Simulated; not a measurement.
# AlGaN2: a line through an energy map, part 2 of 2

How does the energy of AlGaN2 (P-4m2, No. 115; 4 atoms in the cell) vary with equal normal strain along x, y and z, at equal engineering shear yz, xz and xy = 5.5 %?

DFT LDA, scalar-relativistic, plane waves, PAW.

**6. Changing settings: ecutrho_ratio 9, mp_grid.grid [5, 5, 4], occupations.method fermi_dirac, occupations.width 0.001, ecutwfc left out**

input.yaml reads:

```yaml
crystal:
  lattice:
    - [3.1152128962, 0.0856683546, 0.0856683546]
    - [0.0856683546, 3.1152128962, 0.0856683546]
    - [0.1205583211, 0.1205583211, 4.3839389486]
  atoms:
    - { symbol: Al, position: [0.4954019661, 0.5045980339, 0.5] }
    - { symbol: Ga, position: [-0.0076214989, 0.0076214989, 0.0] }
    - { symbol: "N", position: [0.5051566525, -0.0070628803, 0.7401108826] }
    - { symbol: "N", position: [0.0070628803, 0.4948433475, 0.2598891174] }
basis:
  ecutrho_ratio: 9
kpoints:
  mp_grid: { grid: [5, 5, 4] }
hamiltonian:
  xc: lda
  pseudopotentials: { kind: paw, paw: { folder: soft_1 } }
scf:
  occupations: { method: fermi_dirac, width: 0.001 }
output:
  forces: true
  eigenvalues: true
  stress: true
```

On the command line:

```
> dft run input.yaml --threads 1 --pin off --max-ram 2048MiB --backend cpu --events-out ev --progress --plain --runs-dir out
```

Standard output, cut to the lines that bear on the results:

```text
Warning: <dir> the record states the generating functional pbe (its physics header spells it `PBE`), which answers neither for hamiltonian.xc's functional nor for the lda family's — results may be inconsistent (PPs are generated against a specific XC)
[...]
Warning: RAYON_NUM_THREADS=1 ignored (pool sized by the plan → 1); use --threads N
[...]
Pseudopotentials: kind: paw
Pseudopotential: Al, paw, valence charge 3, recommended cutoff 420 eV (normal), <dir>
Pseudopotential: Ga, paw, valence charge 13, recommended cutoff 420 eV (normal), <dir>
Pseudopotential: N, paw, valence charge 5, recommended cutoff 420 eV (normal), <dir>
Functional definition: SPW92
[...]
Crystal: 4 atoms, lattice volume = 42.449 Å³
Basis set: ecut = 420 eV, 843 PW (Γ)
Bands: 17, of which v1, the nominal top of the filled ones, is band 13 counted from 1 (12 counted from 0)
Symmetry: 2 space group operations
Space group: C2 (ITA 5), of the structure as read, at distance tolerance 3.5e-5 Å
k-points: 33 of 100 (time reversal used)
[...]
SCF iter   1: F=—  HF=-4973.814184 eV  |F-HF|=—  |Δ(HF+E_count)|=         —  Δρ=1.24e-1  dr2=6.38e0  ethr=3.10e-3  ⟨swp⟩=5.4  Hψ=2783  notcnv=0
[...]
SCF iter   7: F=-4971.733450 eV  HF=-4971.733450 eV  |F-HF|=8.40e-9  |Δ(HF+E_count)|=   6.70e-7  Δρ=1.03e-5  dr2=2.13e-8  ethr=3.85e-10  ⟨swp⟩=2.7  Hψ=2273  notcnv=0
[...]
SCF converged after 7 iterations
Free energy (F): -4971.733450 eV
[...]
E sigma→0 (E₀):  -4971.733450 eV
Fermi energy:    9.977900 eV
[...]
--- Forces (eV/Å), atoms counted from 1 ---
  atom   1  Al     0.00188957    -0.00188957     0.00000000
  atom   2  Ga     0.00023180    -0.00023180    -0.00000000
  atom   3  N     -0.00079992     0.00126179    -0.00613656
  atom   4  N     -0.00126179     0.00079992     0.00613656
[...]
--- Stress (GPa, compression-positive) ---
       -0.098521      -3.255242      -8.905359
       -3.255242      -0.098521      -8.905359
       -8.905358      -8.905358       0.828886
  P = ⅓ Tr σ = 0.2106 GPa (2.106 kbar)
--- Band table (eV; the first three rows and the last of 33) ---
  k-point 0: bands = ["-7.1125", "-5.6968", "-4.7039", "-4.6944", "-4.6537", "-4.4813", "-3.1346", "2.8011", "6.0682", "6.0724", "8.0441", "8.5443", "8.5617", "11.3941", "11.9389", "16.0557", "18.9847"]
[...]
```

It took 2.1 s on 1 thread of AMD EPYC 7R43 (Zen 3), shared host; peak memory 0.38 GiB.

```
    run     ending        energy change  pressure (GPa)  gap (eV)  force (eV/Å)  cycles   time
 step 5  converged                    0             0.2      2.76          0.00       -   42 s
variant  converged  +3.9 meV/atom (σ→0)             0.2      2.83          0.01       7  2.1 s
```

Changing the k-point mesh, smearing and cutoff moves the energy by +3.9 meV/atom (σ→0 values), and the gap on the mesh goes from 2.76 to 2.83 eV. More than one kind of setting changed, and this run alone doesn't tell their shares apart. A gap read on a mesh depends on which points the mesh holds, and a coarse mesh shifts the density too. The variant is not converged in its settings.

**7. Grid point (5.5 %, 1.5 %)**

input.yaml reads:

```yaml
crystal:
  lattice:
    - [3.1619410896, 0.0856683546, 0.0856683546]
    - [0.0856683546, 3.1619410896, 0.0856683546]
    - [0.1205583211, 0.1205583211, 4.4496980328]
  atoms:
    - { symbol: Al, position: [0.5, 0.5, 0.5] }
    - { symbol: Ga, position: [0.0, 0.0, 0.0] }
    - { symbol: "N", position: [0.5, 0.0, 0.740073839] }
    - { symbol: "N", position: [0.0, 0.5, 0.259926161] }
basis:
  ecutwfc: 520.0
kpoints:
  mp_grid: { grid: [8, 8, 6] }
hamiltonian:
  xc: lda
  pseudopotentials: { kind: paw, paw: { folder: soft_1 } }
scf:
  occupations: { method: gaussian, width: 0.05 }
output:
  forces: true
  stress: true
  eigenvalues: true
relax:
  adjacent_minimum: "off"
  f_tol: 0.01
  max_steps: 30
```

On the command line:

```
> dft run input.yaml --threads 1 --pin off --max-ram 2048MiB --backend cpu --events-out ev --progress --plain --runs-dir out
```

Standard output, cut to the lines that bear on the results:

```text
Warning: <dir> the record states the generating functional pbe (its physics header spells it `PBE`), which answers neither for hamiltonian.xc's functional nor for the lda family's — results may be inconsistent (PPs are generated against a specific XC)
[...]
Warning: output.stress: scf.convergence.dr2_threshold = 1e-7 eV (the SCF's general default) is looser than the 4e-10 eV advised for a printed stress (1e-10 eV for each atom of the cell: 4). What an SCF threshold leaves in a stress goes as its square root, and in the free energy as the [...]
Warning: RAYON_NUM_THREADS=1 ignored (pool sized by the plan → 1); use --threads N
[...]
[... 5 set-up lines as earlier in the session ...]
[...]
Crystal: 4 atoms, lattice volume = 44.391 Å³
Basis set: ecut = 520 eV, 1195 PW (Γ)
Bands: 17, of which v1, the nominal top of the filled ones, is band 13 counted from 1 (12 counted from 0)
[...]
E sigma→0 (E₀):  -4971.704317 eV
Fermi energy:    9.221524 eV
[...]
--- Forces (eV/Å), atoms counted from 1 ---
  atom   1  Al    -0.00247989     0.00247989     0.00000000
  atom   2  Ga     0.00164183    -0.00164183    -0.00000000
  atom   3  N     -0.00554202    -0.00637845    -0.00111498
  atom   4  N      0.00637845     0.00554202     0.00111498
[...]
--- Stress (GPa, compression-positive) ---
       -8.401623      -3.344190      -8.351397
       -3.344190      -8.401623      -8.351397
       -8.351397      -8.351397      -7.320683
  P = ⅓ Tr σ = -8.0413 GPa (-80.413 kbar)
--- Band table (eV; the first three rows and the last of 114) ---
  k-point 0: bands = ["-7.3714", "-6.1612", "-5.2832", "-5.2710", "-5.2339", "-5.0878", "-3.6935", "2.3684", "5.5875", "5.5881", "7.5057", "7.9531", "7.9538", "10.4888", "11.3182", "15.2204", "18.0925"]
[...]
--- Relaxed structure (4 steps of the walk, 4 accepted, 0 SCFs on fresh bases) ---
  F+E_penalty+E_count = -4971.70431669 eV   max|allowed force component| = 6.379e-3 eV/Å
  atoms:
    - { symbol: Al, position: [0.49611302453825484, 0.503886975461745, 0.5000000000000001] }
    - { symbol: Ga, position: [-0.006069965449612441, 0.006069965449612439, 1.153701688006388e-18] }
    - { symbol: N, position: [0.504251949682255, -0.005704991229102584, 0.7401399646348171] }
    - { symbol: N, position: [0.005704991229102596, 0.49574805031774505, 0.25986003536518315] }
```

Run time: 29 s. Hardware: 1 thread of AMD EPYC 7R43 (Zen 3), shared host; peak memory 0.45 GiB.

Step by step:

| step | energy from step 1 (eV/cell) | largest force component (eV/Å) |
| --- | --- | --- |
| 1 | 0.0000 | 0.4221 |
| 2 | -0.0115 | 0.2920 |
| 3 | -0.0230 | 0.0064 |
| 4 | -0.0230 | 0.0064 |

Step 1 is the start.

Energy on the map's scale: 50 meV/atom.

**8. Point (5.5 %, 3.0 %)**

input.yaml: that of step 7 with these lines changed.

```diff
@@ -2,5 +2,5 @@
   lattice:
-    - [3.1619410896, 0.0856683546, 0.0856683546]
-    - [0.0856683546, 3.1619410896, 0.0856683546]
-    - [0.1205583211, 0.1205583211, 4.4496980328]
+    - [3.2086692831, 0.0856683546, 0.0856683546]
+    - [0.0856683546, 3.2086692831, 0.0856683546]
+    - [0.1205583211, 0.1205583211, 4.5154571171]
   atoms:
```

On the command line:

```
> dft run input.yaml --threads 1 --pin off --max-ram 2048MiB --backend cpu --events-out ev --progress --plain --runs-dir out
```

Standard output, cut to the lines that bear on the results:

```text
Warning: <dir> the record states the generating functional pbe (its physics header spells it `PBE`), which answers neither for hamiltonian.xc's functional nor for the lda family's — results may be inconsistent (PPs are generated against a specific XC)
[...]
Warning: output.stress: scf.convergence.dr2_threshold = 1e-7 eV (the SCF's general default) is looser than the 4e-10 eV advised for a printed stress (1e-10 eV for each atom of the cell: 4). What an SCF threshold leaves in a stress goes as its square root, and in the free energy as the [...]
Warning: RAYON_NUM_THREADS=1 ignored (pool sized by the plan → 1); use --threads N
[...]
[... 5 set-up lines as earlier in the session ...]
[...]
Crystal: 4 atoms, lattice volume = 46.392 Å³
Basis set: ecut = 520 eV, 1241 PW (Γ)
Bands: 17, of which v1, the nominal top of the filled ones, is band 13 counted from 1 (12 counted from 0)
[...]
E sigma→0 (E₀):  -4971.564604 eV
Fermi energy:    8.513841 eV
[...]
--- Forces (eV/Å), atoms counted from 1 ---
  atom   1  Al     0.00260731    -0.00260731     0.00000000
  atom   2  Ga    -0.00256408     0.00256408     0.00000000
  atom   3  N      0.00454490     0.00458260    -0.00538460
  atom   4  N     -0.00458260    -0.00454490     0.00538460
[...]
--- Stress (GPa, compression-positive) ---
      -15.104228      -3.372941      -7.681390
       -3.372941     -15.104228      -7.681390
       -7.681391      -7.681391     -14.022379
  P = ⅓ Tr σ = -14.7436 GPa (-147.436 kbar)
--- Band table (eV; the first three rows and the last of 114) ---
  k-point 0: bands = ["-7.6161", "-6.6118", "-5.8416", "-5.8264", "-5.7942", "-5.6701", "-4.2201", "1.9606", "5.1333", "5.1378", "7.0032", "7.3748", "7.4000", "9.6277", "10.7334", "14.4141", "17.2396"]
[...]
--- Relaxed structure (4 steps of the walk, 4 accepted, 0 SCFs on fresh bases) ---
  F+E_penalty+E_count = -4971.56460395 eV   max|allowed force component| = 5.385e-3 eV/Å
  atoms:
    - { symbol: Al, position: [0.4969118867884265, 0.5030881132115737, 0.5000000000000001] }
    - { symbol: Ga, position: [-0.004470831796827241, 0.004470831796827241, 9.240154418098018e-21] }
    - { symbol: N, position: [0.5028857391844637, -0.004673205823937123, 0.7401028250255461] }
    - { symbol: N, position: [0.0046732058239371144, 0.4971142608155364, 0.2598971749744539] }
```

Wall time 30 s (1 thread of AMD EPYC 7R43 (Zen 3), shared host); peak memory 0.48 GiB.

Relaxation path:

| step | energy from step 1 (eV/cell) | largest force component (eV/Å) |
| --- | --- | --- |
| 1 | 0.0000 | 0.3020 |
| 2 | -0.0061 | 0.2063 |
| 3 | -0.0122 | 0.0130 |
| 4 | -0.0122 | 0.0054 |

Step 1 is the start.

That is 85 meV/atom from the zero.

**9. What came out**

What follows sums up all 2 parts.

```
equal normal strain along x, y and z (%)  step  energy (meV/atom)  slope (meV/atom per %)  pressure (GPa)  band gap on the k-mesh (eV)
                                    −3.0     3                102                     −43            22.6                         2.71
                                    −1.5     4                 55                     −21            10.4                         2.73
                                     0.0     5                 39                      −1             0.2                         2.76
                                     1.5     7                 50                      16            −8.0                         2.54
                                     3.0     8                 85                      30           −14.7                         2.23
```

Energies count from the relaxed crystal. Slopes come from the forces (and the stress, where the cell changes), not from differences of energies.

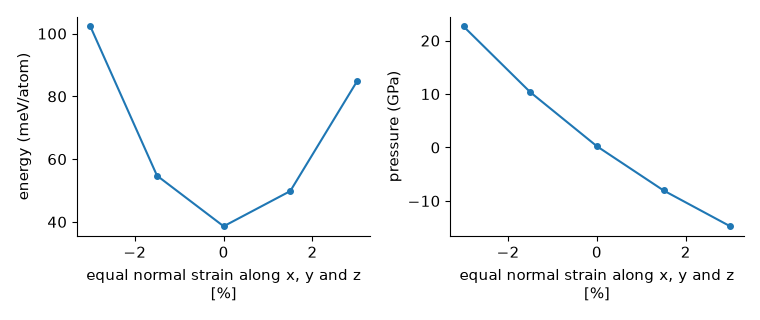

Energy and pressure along the line.

```
                                                                                                                                                 run                                                       outcome
step 6, run with ecutrho_ratio 9, mp_grid.grid [5, 5, 4], occupations.method fermi_dirac, occupations.width 0.001, ecutwfc left out (against step 5)  +3.9 meV/atom; the gap on the mesh goes from 2.76 to 2.83 eV
```

Along the line the energy is lowest at 0.0 %, 39 meV/atom from the zero. A fit to energies and slopes at the lowest point and its two neighbours puts the minimum at 0.10 %, with a curvature of about 12 meV/atom per %². Divided by the reference volume, that is a stiffness of about 1800 GPa for this pattern of strain. The well is lopsided: two grid steps out, the energy rises by 64 meV/atom towards smaller values and 46 meV/atom towards larger ones. The highest point computed, at −3.0 %, lies 64 meV/atom above the lowest. This is one cut through a surface in two coordinates; the map's lowest point lies off it.

The gaps are Kohn-Sham values of a semilocal functional, not quasiparticle or optical gaps. Such gaps usually fall short of the measured ones.
